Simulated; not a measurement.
**Mending a single-point calculation on TmSb**

System: TmSb (Fm-3m, 2 atoms in the cell).
Method of run 1: DFT, PBEsol, plane waves, PAW, no spin polarisation.

The structure derives from an entry of the Crystallography Open Database. Some settings of this run were made unusual or wrong on purpose. Text and figures count atoms from 1; the logs count them from 0 in places.

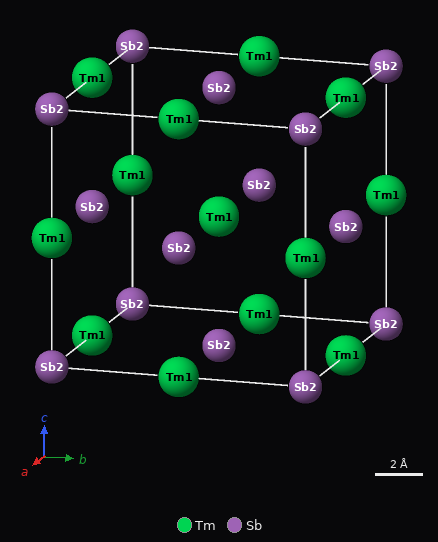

The structure as given in the input (spheres-only view of the cell 4 times as large as that of the calculation, set on its symmetry axes, seen slightly off an axis; atoms are numbered from 1 in the order of the input).

**Input file, run 1**
```yaml
crystal:
  lattice:
    - [0.0, 5.76876687, 5.76876687]
    - [5.76876687, 0.0, 5.76876687]
    - [5.76876687, 5.76876687, 0.0]
  atoms:
    - { symbol: Tm, position: [0.5, 0.5, 0.5] }
    - { symbol: Sb, position: [0.0, 0.0, 0.0] }
hamiltonian:
  xc: pbesol
  pseudopotentials: { kind: paw }
kpoints:
  mp_grid: { grid: [8, 8, 8] }
scf:
  occupations: { method: fermi_dirac, width: 0.05 }
  max_iter: 60
output:
  forces: true
  stress: true
  eigenvalues: true
```

Launched with:
```bash
dft run input.yaml --threads 2 --pin off --max-ram 5632MiB --backend cpu --events-out ev --progress --plain --runs-dir out
```

Hardware: 2 threads of Arm Neoverse V1, 112 GiB of memory available, shared host.

**Output, shortened to warnings, some set-up lines, iterations and results (run 1)**
```
Basis set: ecut = 420 eV, 7583 PW (Γ), exchange–correlation on 120×120×120 points (8 copies of the dense FFT grid, shifted against one another)
Symmetry: 48 space group operations
k-points: 29 of 512
Initial density: superposition of atomic densities (neutral atoms: chi_scale 0, normalization atom), corrected by the library's trained network
[...]
SCF iter   1: F=—  HF=-19201.579554 eV  |F-HF|=—  |Δ(HF+E_count)|=         —  Δρ=1.84e-1  dr2=1.35e2  ethr=1.77e-3  ⟨swp⟩=5.8  Hψ=2743  notcnv=0
SCF iter   2: F=—  HF=-19289.160567 eV  |F-HF|=—  |Δ(HF+E_count)|=    8.76e1  Δρ=1.45e-1  dr2=3.52e2  ethr=1.77e-3  ⟨swp⟩=5.8  Hψ=3284  notcnv=0  defer=5
SCF iter   3: F=—  HF=-19257.719960 eV  |F-HF|=—  |Δ(HF+E_count)|=    3.14e1  Δρ=1.56e-1  dr2=3.17e2  ethr=1.77e-3  ⟨swp⟩=5.0  Hψ=1852  notcnv=0
SCF iter   4: F=—  HF=-19214.136831 eV  |F-HF|=—  |Δ(HF+E_count)|=    4.36e1  Δρ=9.78e-2  dr2=1.05e2  ethr=1.77e-3  ⟨swp⟩=6.7  Hψ=5758  notcnv=0
SCF iter   5: F=—  HF=-19203.057627 eV  |F-HF|=—  |Δ(HF+E_count)|=    1.11e1  Δρ=5.46e-2  dr2=4.38e1  ethr=1.77e-3  ⟨swp⟩=7.6  Hψ=3441  notcnv=0
[... 24 lines ...]
SCF iter  30: F=—  HF=-19197.639155 eV  |F-HF|=—  |Δ(HF+E_count)|=   9.31e-7  Δρ=3.41e-4  dr2=4.52e-4  ethr=1.18e-6  ⟨swp⟩=1.0  Hψ=745  notcnv=0  defer=38
SCF iter  31: F=—  HF=-19197.639157 eV  |F-HF|=—  |Δ(HF+E_count)|=   1.54e-6  Δρ=6.34e-5  dr2=1.55e-5  ethr=1.18e-6  ⟨swp⟩=1.0  Hψ=745  notcnv=0  defer=38
SCF iter  32: F=—  HF=-19197.639132 eV  |F-HF|=—  |Δ(HF+E_count)|=   2.49e-5  Δρ=2.61e-5  dr2=2.60e-6  ethr=4.08e-8  ⟨swp⟩=1.0  Hψ=765  notcnv=0  defer=38
SCF iter  33: F=-19197.639132 eV  HF=-19197.639132 eV  |F-HF|=5.45e-8  |Δ(HF+E_count)|=   1.25e-8  Δρ=3.82e-6  dr2=5.42e-8  ethr=2.63e-10  ⟨swp⟩=11.2  Hψ=4076  notcnv=0
SCF 1 converged in 33 iterations: F = -19197.639132 eV  dr2 = 5.42e-8
SCF converged after 33 iterations
Free energy (F): -19197.639132 eV
Harris-Foulkes:  -19197.639132 eV  (|F-HF|=5.45e-8)
Internal energy: -19197.335096 eV  (E = F + TS)
E sigma→0 (E₀):  -19197.487114 eV
Entropy (-TS):   -0.304035 eV (-152.018 meV/atom)
Fermi energy:    -1.525025 eV
--- Per-component energies (eV) ---
  E_band       = -604.186765
  E_kinetic    = 539.380457
  E_local      = -11930.987756  (includes V_loc(G=0)·N_el)
  E_nonlocal   = 1914.551205
  E_hartree    = 5177.857528
  E_xc         = -288.090467
  E_vxc        = -272.652887  (∫ρ·V_xc dr)
  E_paw        = -11984.924588  (= ΣΔE_a)
  E_vpaw       = -1210.218618  (= ΣTr[D̂ρ^β])
  E_aug_tail   = -0.000011  (compensation charges beyond the density's cutoff)
  E_ewald      = -2626.501193
  E_core_change = 1.379728  (= ΣΔE_core)
  E_smearing   = -0.304035  (= −TS)
  E_closure    = -0.000000  (closes the sum)
  Σ components = -19197.639132   (vs F -19197.639132, Δ=0.00e0)
--- Forces (eV/Å), atoms counted from 1 ---
  atom   1  Tm     0.00000000    -0.00000000    -0.00000000
  atom   2  Sb    -0.00000000     0.00000000     0.00000000
  max |Σ_I F_I| component: 1.09e-28 eV/Å
--- Stress (GPa, compression-positive) ---
       -0.783846       0.000000      -0.000000
        0.000000      -0.783846       0.000000
       -0.000000       0.000000      -0.783846
  P = ⅓ Tr σ = -0.7838 GPa (-7.838 kbar)
```

### What went wrong, and how is the input to be mended?

A setting was made wrong on purpose: a lattice typed in bohr (`crystal.lattice`). Numbers in bohr are read as ångström, so the cell is 1.89 times too large and the atoms hardly bond. The program still converged, but the numbers can't be taken as results for the intended system.

A run of the same system that converges differs from this input as follows (lines with − go, lines with + come):
```diff
-    - [0.0, 5.76876687, 5.76876687]
-    - [5.76876687, 0.0, 5.76876687]
-    - [5.76876687, 5.76876687, 0.0]
+    - [0.0, 3.0527, 3.0527]
+    - [3.0527, 0.0, 3.0527]
+    - [3.0527, 3.0527, 0.0]
-  max_iter: 60
+  write_density: true
+  write_potential: true
+  elf: true
+  volumetric_format: npy
```

**Output, shortened to warnings, some set-up lines, iterations and results (run 2)**
```
Basis set: ecut = 420 eV, 1139 PW (Γ), exchange–correlation on 60×60×60 points (8 copies of the dense FFT grid, shifted against one another)
Symmetry: 48 space group operations
k-points: 29 of 512
Initial density: superposition of atomic densities (neutral atoms: chi_scale 0, normalization atom), corrected by the library's trained network
[...]
SCF iter   1: F=—  HF=-19205.176372 eV  |F-HF|=—  |Δ(HF+E_count)|=         —  Δρ=1.07e-2  dr2=5.14e-2  ethr=1.77e-3  ⟨swp⟩=5.9  Hψ=2964  notcnv=0
SCF iter   2: F=—  HF=-19205.170608 eV  |F-HF|=—  |Δ(HF+E_count)|=   5.76e-3  Δρ=5.66e-3  dr2=1.60e-2  ethr=1.35e-4  ⟨swp⟩=1.9  Hψ=1312  notcnv=0
SCF iter   3: F=—  HF=-19205.169233 eV  |F-HF|=—  |Δ(HF+E_count)|=   1.38e-3  Δρ=1.24e-3  dr2=7.10e-4  ethr=4.20e-5  ⟨swp⟩=1.2  Hψ=692  notcnv=0  defer=1
SCF iter   4: F=—  HF=-19205.169351 eV  |F-HF|=—  |Δ(HF+E_count)|=   1.18e-4  Δρ=6.36e-4  dr2=1.58e-4  ethr=1.87e-6  ⟨swp⟩=2.3  Hψ=1135  notcnv=0  defer=1
SCF iter   5: F=—  HF=-19205.169254 eV  |F-HF|=—  |Δ(HF+E_count)|=   9.71e-5  Δρ=3.54e-4  dr2=5.37e-5  ethr=4.16e-7  ⟨swp⟩=2.1  Hψ=970  notcnv=0  defer=1
SCF iter   6: F=—  HF=-19205.169244 eV  |F-HF|=—  |Δ(HF+E_count)|=   1.01e-5  Δρ=9.64e-5  dr2=4.50e-6  ethr=1.41e-7  ⟨swp⟩=2.5  Hψ=1198  notcnv=0  defer=1
SCF iter   7: F=—  HF=-19205.169244 eV  |F-HF|=—  |Δ(HF+E_count)|=   2.99e-7  Δρ=2.76e-5  dr2=3.88e-7  ethr=1.18e-8  ⟨swp⟩=2.1  Hψ=959  notcnv=0  defer=1
SCF iter   8: F=—  HF=-19205.169244 eV  |F-HF|=—  |Δ(HF+E_count)|=   5.55e-7  Δρ=1.96e-5  dr2=1.61e-7  ethr=2.63e-10  ⟨swp⟩=13.2  Hψ=7221  notcnv=0
SCF iter   9: F=-19205.169244 eV  HF=-19205.169244 eV  |F-HF|=2.56e-8  |Δ(HF+E_count)|=   1.77e-8  Δρ=5.22e-6  dr2=1.05e-8  ethr=2.63e-10  ⟨swp⟩=10.0  Hψ=5009  notcnv=0
SCF 1 converged in 9 iterations: F = -19205.169244 eV  dr2 = 1.05e-8
SCF converged after 9 iterations
Free energy (F): -19205.169244 eV
Harris-Foulkes:  -19205.169244 eV  (|F-HF|=2.56e-8)
Internal energy: -19205.032414 eV  (E = F + TS)
E sigma→0 (E₀):  -19205.100829 eV
Entropy (-TS):   -0.136830 eV (-68.415 meV/atom)
Fermi energy:    10.892352 eV
--- Per-component energies (eV) ---
  E_band       = -124.856666
  E_kinetic    = 565.578351
  E_local      = -7715.779727  (includes V_loc(G=0)·N_el)
  E_nonlocal   = 1854.928516
  E_hartree    = 3303.423997
  E_xc         = -304.633807
  E_vxc        = -294.587027  (∫ρ·V_xc dr)
  E_paw        = -11946.561598  (= ΣΔE_a)
  E_vpaw       = -1141.838667  (= ΣTr[D̂ρ^β])
  E_aug_tail   = -0.000016  (compensation charges beyond the density's cutoff)
  E_ewald      = -4963.367859
  E_core_change = 1.379728  (= ΣΔE_core)
  E_smearing   = -0.136830  (= −TS)
  E_closure    = -0.000000  (closes the sum)
  Σ components = -19205.169244   (vs F -19205.169244, Δ=0.00e0)
--- Forces (eV/Å), atoms counted from 1 ---
  atom   1  Tm     0.00000000    -0.00000000    -0.00000000
  atom   2  Sb    -0.00000000     0.00000000     0.00000000
  max |Σ_I F_I| component: 1.56e-28 eV/Å
--- Stress (GPa, compression-positive) ---
        0.199428       0.000000       0.000000
        0.000000       0.199428      -0.000000
       -0.000000       0.000000       0.199428
  P = ⅓ Tr σ = 0.1994 GPa (1.994 kbar)
```

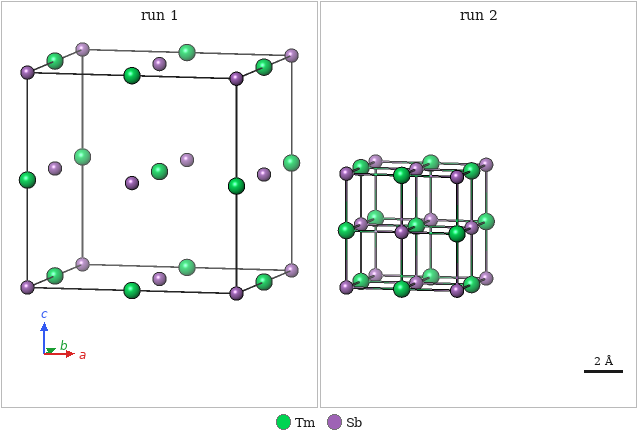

The two input geometries at one scale (ball-and-stick view of the cell 4 times as large as that of the calculation, set on its symmetry axes, seen slightly off an axis). The atoms keep their places relative to the cell (all moves are under 0.005 Å). The drawn cell changes as follows: a = b = c 11.538 → 6.105 Å (−47.1 %); the volume changes by −85.2 %. Among the contacts that change: Sb–Tm 5.769 → 3.053 Å.

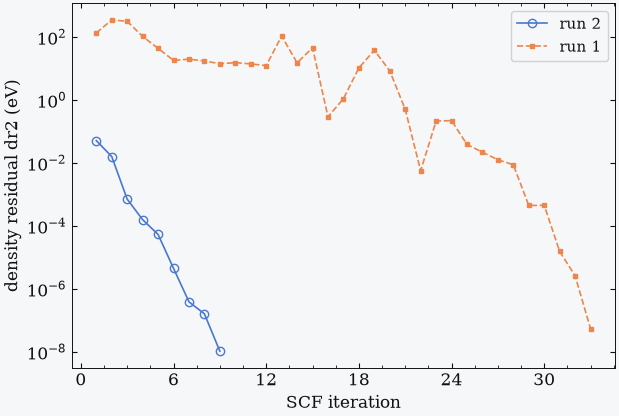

Convergence of the two runs: density residual dr2 against the SCF iteration. Run 2 takes 9 iterations in all, and run 1 takes 33.

**The two runs side by side**

| quantity | run 1 | run 2 |
| --- | --- | --- |
| outcome | converged | converged |
| free energy per atom (eV) | −9598.8196 | −9602.5846 |
| energy per atom, smearing taken to zero (eV) | −9598.7436 | −9602.5504 |
| gap on the mesh (eV) | 0.00 | 0.00 |
| pressure (GPa) | −0.78 | 0.20 |
| volume per atom (Å³) | 191.98 | 28.45 |
| largest force (eV/Å) | 0.000 | 0.000 |
| SCF iterations | 33 | 9 |
| irreducible k-points | 29 | 29 |
| plane waves at Γ | 7583 | 1139 |
| wall time (shared host) | 28 s | 2.5 s |

With the same functional and potentials, run 2 lies 3765.1 meV per atom lower. The pressure goes from −0.78 to 0.20 GPa. The volume per atom goes from 191.98 to 28.45 Å³. The SCF takes 9 iterations against 33. The plane waves at Γ go from 7583 to 1139. On the same kind of shared host run 2 took about 0.089 times as long.

Notes on run 2: The f shell of Tm is treated without spin polarisation, U or localised f states, so volume, moduli and energies can differ much from those of the real material.
